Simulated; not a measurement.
Molecular dynamics, with input and output: C₄H₁₂N₂S₂W (part 1 of 2)

System: C₄H₁₂N₂S₂W (WS2(NMe2)2).
Method: RKS PBE/def2-SVP.

The geometry comes from this level: PBE-D4/def2-SVP. Figures and captions count atoms from 1; the log counts them from 0 in places.

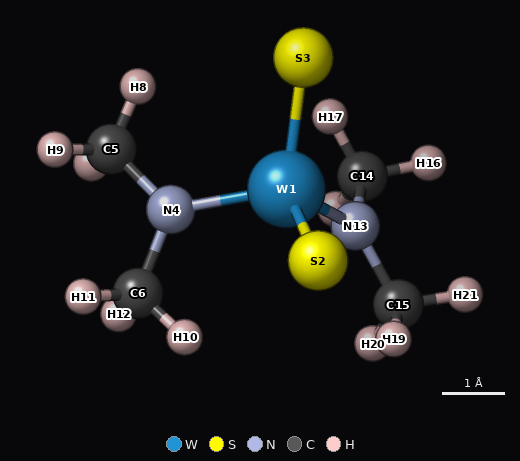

*The starting structure (ball-and-stick view, seen at a tilt; atoms are numbered from 1 in the order of the input). Sticks mark near contacts.*

Bond lengths as drawn: C–H 1.10 to 1.12 Å, C–N 1.46 Å, N–W 1.96 Å and S–W 2.17 Å.

## Input
```yaml
crystal:
  periodic: [false, false, false]
  atoms:
    - {symbol: W, position_ang: [1.096461, 0.005929, 0.769827]}
    - {symbol: S, position_ang: [1.027427, 0.043405, 2.935815]}
    - {symbol: S, position_ang: [3.117695, -0.016891, -0.009591]}
    - {symbol: N, position_ang: [0.175092, 1.587427, 0.075957]}
    - {symbol: C, position_ang: [0.575137, 2.394752, -1.068597]}
    - {symbol: C, position_ang: [-1.092882, 2.010274, 0.659303]}
    - {symbol: H, position_ang: [-0.176586, 2.328440, -1.890352]}
    - {symbol: H, position_ang: [1.553783, 2.061317, -1.458040]}
    - {symbol: H, position_ang: [0.657846, 3.468147, -0.777085]}
    - {symbol: H, position_ang: [-1.355663, 1.384420, 1.533967]}
    - {symbol: H, position_ang: [-1.031706, 3.068778, 1.005030]}
    - {symbol: H, position_ang: [-1.921016, 1.939809, -0.084459]}
    - {symbol: N, position_ang: [0.147044, -1.587618, 0.144433]}
    - {symbol: C, position_ang: [0.304621, -2.053324, -1.228828]}
    - {symbol: C, position_ang: [-0.832380, -2.358095, 0.899150]}
    - {symbol: H, position_ang: [0.627853, -3.120487, -1.245083]}
    - {symbol: H, position_ang: [1.070288, -1.459020, -1.763358]}
    - {symbol: H, position_ang: [-0.655354, -1.978147, -1.791705]}
    - {symbol: H, position_ang: [-0.891279, -1.999179, 1.942508]}
    - {symbol: H, position_ang: [-1.845847, -2.282826, 0.438757]}
    - {symbol: H, position_ang: [-0.550523, -3.437109, 0.912349]}
basis:
  gaussian: {orbitals: def2-SVP}
hamiltonian: {xc: {name: PBE}}
md: {timestep: 1 fs, n_steps: 15, ensemble: nvt_nose_hoover, temperature: 500, initial_velocities: maxwell_boltzmann, seed: 936}
scf: {omitted_lower_state_checks: [starts]}
```

Machine: 2 CPU threads and a GPU, shared host.

Launch command:
```bash
dft run in.yaml --threads 2 --pin off --events-out ev --progress --plain --max-ram 20480MiB --backend cuda --devices 0, --max-vram 18GiB
```

## Output
```
Functional definition: PBE
  name "PBE"
  cite "Perdew, Burke & Ernzerhof, Phys. Rev. Lett. 77, 3865 (1996) doi:10.1103/PhysRevLett.77.3865"
  parent pbe
  parameter kappa = 0.804
  parameter beta = 0.06672455060314922
  exchange = pbe_x(kappa = kappa, mu = beta*pi^2/3)
  correlation = pbe_c(beta = beta)
these checks for a lower state are left out or cut short: starts
2389 factors; their error is unknown
mean field evaluation 1: about -30775.2692 eV, gradient 8.8e1 eV
mean field evaluation 2: about -30617.6779 eV, gradient 2.6e2 eV
mean field evaluation 4: about -30785.5367 eV, gradient 6.4e1 eV
mean field evaluation 8: about -30795.0129 eV, gradient 1.1e0 eV
mean field evaluation 16: about -30794.8722 eV, gradient 3.4e-2 eV
mean field -30794.87220503 eV, -1131.6906800208 hartree, gradient 2.2e-5 eV, S^2 0.000000; 0 other end points of the search recorded, 0 dependent functions left out
the calculation of the forces begins
reference -30794.87226681 eV, -1131.6906822912 hartree; 48, 48 occupied and 164, 164 virtual orbitals, 2389 factors
md step     0: t =     0.00 fs  T =   500.0 K  F+E_penalty+E_count = -30794.87220503 eV  E_kin = 1.227970 eV  conserved = -30793.64423504 eV  (37 SCF iters)
these checks for a lower state are left out or cut short: starts, cluster_reference, orbital_swaps, neighbouring_geometries, increment
2389 factors; their error is unknown
mean field evaluation 32: about -30794.7217 eV, gradient 1.1e-5 eV
mean field -30794.72170807 eV, -1131.6851493596 hartree, gradient 1.1e-5 eV, S^2 0.000000; 0 other end points of the search recorded, 0 dependent functions left out
[... from here on the field's lines of each further geometry are left out, up to the last ...]
md step     1: t =     1.00 fs  T =   442.5 K  F+E_penalty+E_count = -30794.72170807 eV  E_kin = 1.086817 eV  conserved = -30793.63489445 eV  (37 SCF iters)
md step     2: t =     2.00 fs  T =   331.7 K  F+E_penalty+E_count = -30794.42740439 eV  E_kin = 0.814610 eV  conserved = -30793.61282327 eV  (37 SCF iters)
md step     3: t =     3.00 fs  T =   281.6 K  F+E_penalty+E_count = -30794.30235175 eV  E_kin = 0.691504 eV  conserved = -30793.61094546 eV  (37 SCF iters)
md step     4: t =     4.00 fs  T =   306.5 K  F+E_penalty+E_count = -30794.37996789 eV  E_kin = 0.752823 eV  conserved = -30793.62737069 eV  (37 SCF iters)
md step     5: t =     5.00 fs  T =   323.1 K  F+E_penalty+E_count = -30794.42746218 eV  E_kin = 0.793514 eV  conserved = -30793.63437123 eV  (36 SCF iters)
md step     6: t =     6.00 fs  T =   282.1 K  F+E_penalty+E_count = -30794.32152351 eV  E_kin = 0.692752 eV  conserved = -30793.62943711 eV  (37 SCF iters)
md step     7: t =     7.00 fs  T =   207.8 K  F+E_penalty+E_count = -30794.12839446 eV  E_kin = 0.510316 eV  conserved = -30793.61899209 eV  (37 SCF iters)
md step     8: t =     8.00 fs  T =   164.8 K  F+E_penalty+E_count = -30794.01287470 eV  E_kin = 0.404793 eV  conserved = -30793.60923811 eV  (37 SCF iters)
md step     9: t =     9.00 fs  T =   205.9 K  F+E_penalty+E_count = -30794.11739125 eV  E_kin = 0.505709 eV  conserved = -30793.61314224 eV  (38 SCF iters)
md step    10: t =    10.00 fs  T =   305.6 K  F+E_penalty+E_count = -30794.37896678 eV  E_kin = 0.750553 eV  conserved = -30793.63036513 eV  (37 SCF iters)
md step    11: t =    11.00 fs  T =   369.9 K  F+E_penalty+E_count = -30794.54690750 eV  E_kin = 0.908477 eV  conserved = -30793.64109564 eV  (37 SCF iters)
md step    12: t =    12.00 fs  T =   341.5 K  F+E_penalty+E_count = -30794.46747275 eV  E_kin = 0.838628 eV  conserved = -30793.63231003 eV  (37 SCF iters)
md step    13: t =    13.00 fs  T =   270.0 K  F+E_penalty+E_count = -30794.27341031 eV  E_kin = 0.663054 eV  conserved = -30793.61455846 eV  (37 SCF iters)
md step    14: t =    14.00 fs  T =   247.2 K  F+E_penalty+E_count = -30794.21614717 eV  E_kin = 0.607046 eV  conserved = -30793.61398488 eV  (37 SCF iters)
the calculation of the forces begins
reference -30794.31026392 eV, -1131.6700290658 hartree; 48, 48 occupied and 164, 164 virtual orbitals, 2389 factors
these checks for a lower state are left out or cut short: starts
2389 factors; their error is unknown
mean field -30794.31020189 eV, -1131.6700267864 hartree, gradient 2.9e-5 eV, S^2 0.000000; 0 other end points of the search recorded, 0 dependent functions left out
the calculation of the forces begins
reference -30794.31026392 eV, -1131.6700290658 hartree; 48, 48 occupied and 164, 164 virtual orbitals, 2389 factors
md step    15: t =    15.00 fs  T =   280.3 K  F+E_penalty+E_count = -30794.31020189 eV  E_kin = 0.688513 eV  conserved = -30793.62733353 eV  (15 SCF iters)
```

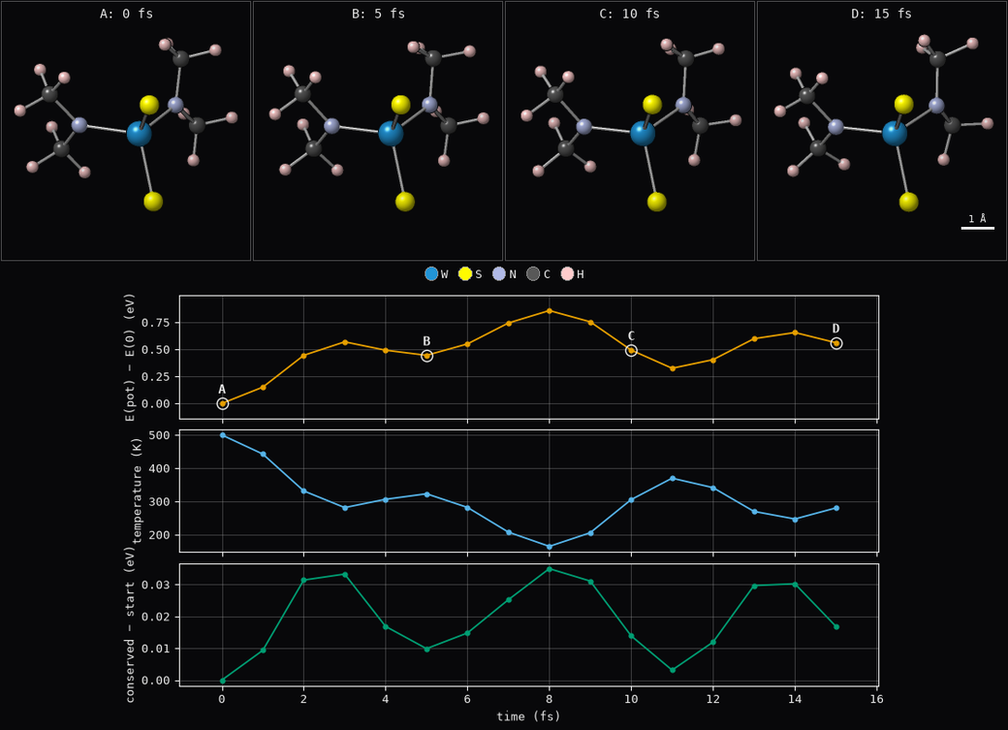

*Frames of the molecular dynamics (ball-and-stick, seen at a tilt) above the curves, on which the letters mark them.*

The trajectory kept here has 16 frames over 15 fs. The temperature starts at 500 K, ranges from 165 to 500 K and averages 273 K over the second half. The potential energy ends 0.562 eV above its first value. The conserved quantity stays within 0.035 eV. After an unweighted best fit of the last frame on the first, the root-mean-square displacement is 0.15 Å, and H10 has moved furthest (0.32 Å).

```
Total energy: -30794.31026392 eV, -1131.6700290658 hartree
Atom 0 at     1.088707     0.011407     0.759368 Å, force     0.470780    -1.098635     1.705391 eV/Å
Atom 1 at     1.022008     0.055744     2.954140 Å, force     0.067633    -0.007064    -0.538022 eV/Å
Atom 2 at     3.074158     0.002078    -0.036236 Å, force     0.775659     0.061662    -0.188328 eV/Å
Atom 3 at     0.224393     1.596936     0.141920 Å, force    -0.751694     0.340688    -0.570433 eV/Å
Atom 4 at     0.648056     2.382146    -1.004379 Å, force    -0.215281    -0.938258     0.193231 eV/Å
Atom 5 at    -1.096125     1.988089     0.647216 Å, force     0.027192    -0.920296    -0.309268 eV/Å
Atom 6 at    -0.125578     2.382350    -1.768062 Å, force    -0.560742     0.016620    -0.685434 eV/Å
Atom 7 at     1.571400     2.005815    -1.420912 Å, force     0.627461    -0.432147    -0.342150 eV/Å
Atom 8 at     0.841116     3.386808    -0.720083 Å, force     0.170672     1.835773     0.543381 eV/Å
Atom 9 at    -1.506018     1.182233     1.315426 Å, force     0.177456     0.597380    -0.090572 eV/Å
Atom 10 at    -1.022111     2.954121     1.165066 Å, force    -0.185678     0.327217     0.316232 eV/Å
Atom 11 at    -1.783086     2.067698    -0.228508 Å, force    -0.105881     0.153261     0.197081 eV/Å
Atom 12 at     0.292861    -1.698976     0.201470 Å, force    -0.993138     0.009065    -0.760933 eV/Å
Atom 13 at     0.276106    -2.074451    -1.211401 Å, force     1.144389    -2.488798    -0.453723 eV/Å
Atom 14 at    -0.844174    -2.328959     0.890596 Å, force    -0.576150     0.187961    -0.164013 eV/Å
Atom 15 at     0.584687    -3.211058    -1.443619 Å, force    -0.820518     1.532832     0.923844 eV/Å
Atom 16 at     1.014777    -1.611228    -1.862952 Å, force     0.560332     0.937827     0.102282 eV/Å
Atom 17 at    -0.695814    -1.911440    -1.683343 Å, force    -0.684121     0.049767    -0.136854 eV/Å
Atom 18 at    -1.041603    -1.854269     1.877758 Å, force     0.055853    -0.014962    -0.251446 eV/Å
Atom 19 at    -1.786381    -2.273021     0.240336 Å, force     0.666113     0.036643     0.613677 eV/Å
Atom 20 at    -0.659650    -3.404321     1.087416 Å, force     0.149662    -0.186537    -0.103945 eV/Å
Dipole moment:    -0.908037     0.144469    -0.716260 e Å
Checks for a lower state left out: starts
```

## Trajectory as extended XYZ (Å, eV, eV/Å), 16 frames, from step=0 to step=15
```
21
Properties=species:S:1:pos:R:3:forces:R:3 step=0 time_fs=0.0 energy=-30794.87220 temperature=500.0
W     1.0965    0.0059    0.7698    0.0346   0.0002   0.0244
S     1.0274    0.0434    2.9358    0.0121  -0.0016   0.0613
S     3.1177   -0.0169   -0.0096    0.0628   0.0018  -0.0078
N     0.1751    1.5874    0.0760   -0.0116   0.0236  -0.0092
C     0.5751    2.3948   -1.0686   -0.0004   0.0356  -0.0324
C    -1.0929    2.0103    0.6593   -0.0433   0.0289   0.0101
H    -0.1766    2.3284   -1.8904    0.0070   0.0047   0.0031
H     1.5538    2.0613   -1.4580   -0.0049   0.0090  -0.0031
H     0.6578    3.4681   -0.7771   -0.0009  -0.0065  -0.0055
H    -1.3557    1.3844    1.5340   -0.0031   0.0139  -0.0060
H    -1.0317    3.0688    1.0050   -0.0037  -0.0056  -0.0032
H    -1.9210    1.9398   -0.0845    0.0044   0.0051   0.0084
N     0.1470   -1.5876    0.1444   -0.0121  -0.0242  -0.0081
C     0.3046   -2.0533   -1.2288   -0.0050  -0.0291  -0.0421
C    -0.8324   -2.3581    0.8992   -0.0307  -0.0353   0.0110
H     0.6279   -3.1205   -1.2451   -0.0035   0.0056  -0.0036
H     1.0703   -1.4590   -1.7634   -0.0066  -0.0128  -0.0016
H    -0.6554   -1.9781   -1.7917    0.0091  -0.0050   0.0017
H    -0.8913   -1.9992    1.9425   -0.0039  -0.0093  -0.0040
H    -1.8458   -2.2828    0.4388    0.0047  -0.0052   0.0059
H    -0.5505   -3.4371    0.9123   -0.0050   0.0061   0.0008
21
Properties=species:S:1:pos:R:3:forces:R:3 step=1 time_fs=1.0 energy=-30794.72171 temperature=442.5
W     1.0959    0.0066    0.7688    0.0218  -0.1429   0.2243
S     1.0270    0.0443    2.9375    0.0194  -0.0067   0.0056
S     3.1139   -0.0157   -0.0110    0.1280   0.0062  -0.0525
N     0.1787    1.5871    0.0834    0.0246   0.0243  -0.1526
C     0.5820    2.3913   -1.0684   -0.5212  -0.8230   0.3741
C    -1.0885    2.0108    0.6587   -0.4332  -0.6938   0.1362
H    -0.1626    2.3552   -1.8759   -0.3658  -0.1469  -0.3650
H     1.5413    2.0755   -1.4543    0.6984  -0.2885  -0.2633
H     0.6531    3.4151   -0.7590    0.1783   1.4477   0.3375
H    -1.3757    1.3683    1.5314    0.1315   0.2121  -0.3563
H    -1.0632    3.0486    1.0206    0.1804   0.4908   0.1229
H    -1.9034    1.9472   -0.1018   -0.0141  -0.0226   0.0523
N     0.1594   -1.5977    0.1457   -0.1484   0.1509   0.1851
C     0.3073   -2.0513   -1.2343   -0.7196  -1.9919   1.3515
C    -0.8342   -2.3554    0.9010   -0.4316   0.2442  -0.2332
H     0.6078   -3.1695   -1.2272   -0.1428   1.1588  -0.2144
H     1.0285   -1.4526   -1.7289    1.2436   0.7066  -0.9390
H    -0.6578   -1.9720   -1.7557   -0.3709  -0.0021  -0.3325
H    -0.9126   -1.9935    1.9468    0.0507  -0.0267  -0.1611
H    -1.8581   -2.2844    0.4177    0.4813  -0.0345   0.2348
H    -0.5451   -3.4240    0.9142   -0.0106  -0.2621   0.0455
21
Properties=species:S:1:pos:R:3:forces:R:3 step=2 time_fs=2.0 energy=-30794.42740 temperature=331.7
W     1.0953    0.0072    0.7678    0.0200  -0.2939   0.4193
S     1.0266    0.0451    2.9392    0.0262  -0.0110  -0.0515
S     3.1102   -0.0145   -0.0125    0.1960   0.0123  -0.0913
N     0.1824    1.5869    0.0908    0.0502   0.0295  -0.2980
C     0.5884    2.3873   -1.0679   -0.9149  -1.4810   0.6378
C    -1.0844    2.0108    0.6582   -0.7586  -1.1659   0.1870
H    -0.1521    2.3806   -1.8650   -0.6409  -0.2579  -0.6238
H     1.5356    2.0869   -1.4531    1.2126  -0.5030  -0.4511
H     0.6500    3.3760   -0.7376    0.3225   2.5777   0.6410
H    -1.3945    1.3542    1.5254    0.2406   0.3329  -0.5843
H    -1.0930    3.0330    1.0373    0.3280   0.8099   0.2032
H    -1.8860    1.9543   -0.1186   -0.0314  -0.0428   0.0957
N     0.1717   -1.6077    0.1471   -0.2793   0.3141   0.3688
C     0.3093   -2.0508   -1.2386   -1.3843  -3.3247   2.3972
C    -0.8364   -2.3525    0.9027   -0.6548   0.4166  -0.4319
H     0.5864   -3.2074   -1.2113   -0.1331   1.8522  -0.4181
H     0.9987   -1.4394   -1.7034    2.1523   1.2735  -1.6363
H    -0.6637   -1.9659   -1.7229   -0.6161  -0.0008  -0.5708
H    -0.9335   -1.9880    1.9496    0.1070  -0.0351  -0.2764
H    -1.8658   -2.2863    0.3989    0.7889  -0.0468   0.3935
H    -0.5398   -3.4134    0.9165   -0.0308  -0.4558   0.0899
21
Properties=species:S:1:pos:R:3:forces:R:3 step=3 time_fs=3.0 energy=-30794.30235 temperature=281.6
W     1.0948    0.0078    0.7668    0.0293  -0.4590   0.6051
S     1.0261    0.0459    2.9409    0.0313  -0.0138  -0.1102
S     3.1065   -0.0133   -0.0140    0.2691   0.0203  -0.1229
N     0.1860    1.5866    0.0980    0.0597   0.0492  -0.4449
C     0.5941    2.3820   -1.0669   -0.9725  -1.2775   0.8265
C    -1.0810    2.0098    0.6578   -0.9942  -1.2175   0.1942
H    -0.1477    2.4035   -1.8601   -0.7022  -0.3278  -0.6565
H     1.5414    2.0934   -1.4561    1.2554  -0.5469  -0.4514
H     0.6501    3.3615   -0.7102    0.3868   2.6250   0.6014
H    -1.4110    1.3434    1.5138    0.3001   0.3436  -0.6476
H    -1.1196    3.0253    1.0559    0.4477   0.8121   0.1746
H    -1.8688    1.9610   -0.1345   -0.0516  -0.0500   0.1315
N     0.1838   -1.6175    0.1488   -0.3997   0.4689   0.5414
C     0.3103   -2.0530   -1.2410   -1.3799  -3.4056   2.5578
C    -0.8392   -2.3492    0.9041   -0.6447   0.4013  -0.5761
H     0.5637   -3.2276   -1.1994   -0.0317   2.1061  -0.5785
H     0.9894   -1.4141   -1.6936    2.0386   1.0455  -1.6422
H    -0.6755   -1.9598   -1.6955   -0.6066  -0.0032  -0.6682
H    -0.9533   -1.9829    1.9497    0.1590  -0.0258  -0.3197
H    -1.8660   -2.2887    0.3838    0.8882  -0.0399   0.4524
H    -0.5348   -3.4071    0.9196   -0.0823  -0.5049   0.1335
21
Properties=species:S:1:pos:R:3:forces:R:3 step=4 time_fs=4.0 energy=-30794.37997 temperature=306.5
W     1.0942    0.0084    0.7658    0.0486  -0.6374   0.7781
S     1.0257    0.0468    2.9425    0.0342  -0.0147  -0.1698
S     3.1029   -0.0121   -0.0155    0.3467   0.0295  -0.1480
N     0.1897    1.5864    0.1049    0.0513   0.0939  -0.5919
C     0.5990    2.3757   -1.0652   -0.6893  -0.2298   0.9664
C    -1.0783    2.0079    0.6576   -1.1326  -0.8627   0.1680
H    -0.1500    2.4233   -1.8614   -0.5228  -0.3748  -0.4423
H     1.5593    2.0948   -1.4636    0.7891  -0.4253  -0.2458
H     0.6538    3.3721   -0.6769    0.3751   1.6154   0.1505
H    -1.4246    1.3358    1.4959    0.2962   0.2381  -0.5417
H    -1.1419    3.0253    1.0763    0.5536   0.5184   0.0302
H    -1.8521    1.9673   -0.1492   -0.0774  -0.0416   0.1547
N     0.1956   -1.6269    0.1508   -0.5035   0.6155   0.6900
C     0.3101   -2.0580   -1.2414   -0.8493  -2.3105   1.9551
C    -0.8424   -2.3456    0.9049   -0.3921   0.1873  -0.6581
H     0.5407   -3.2276   -1.1931    0.1239   1.9591  -0.6812
H     0.9997   -1.3787   -1.6995    1.0744   0.0598  -1.0686
H    -0.6932   -1.9537   -1.6745   -0.3340  -0.0122  -0.6369
H    -0.9716   -1.9780    1.9468    0.2006   0.0046  -0.2816
H    -1.8576   -2.2915    0.3731    0.7746  -0.0155   0.3993
H    -0.5306   -3.4057    0.9240   -0.1675  -0.3969   0.1737
```

Cost: the run behind this (21 atoms in its input) took 50 s of wall time on one NVIDIA H100 GPU, with 2 threads of AMD EPYC 7R13. The machine and GPU were shared, and the program was a development build.
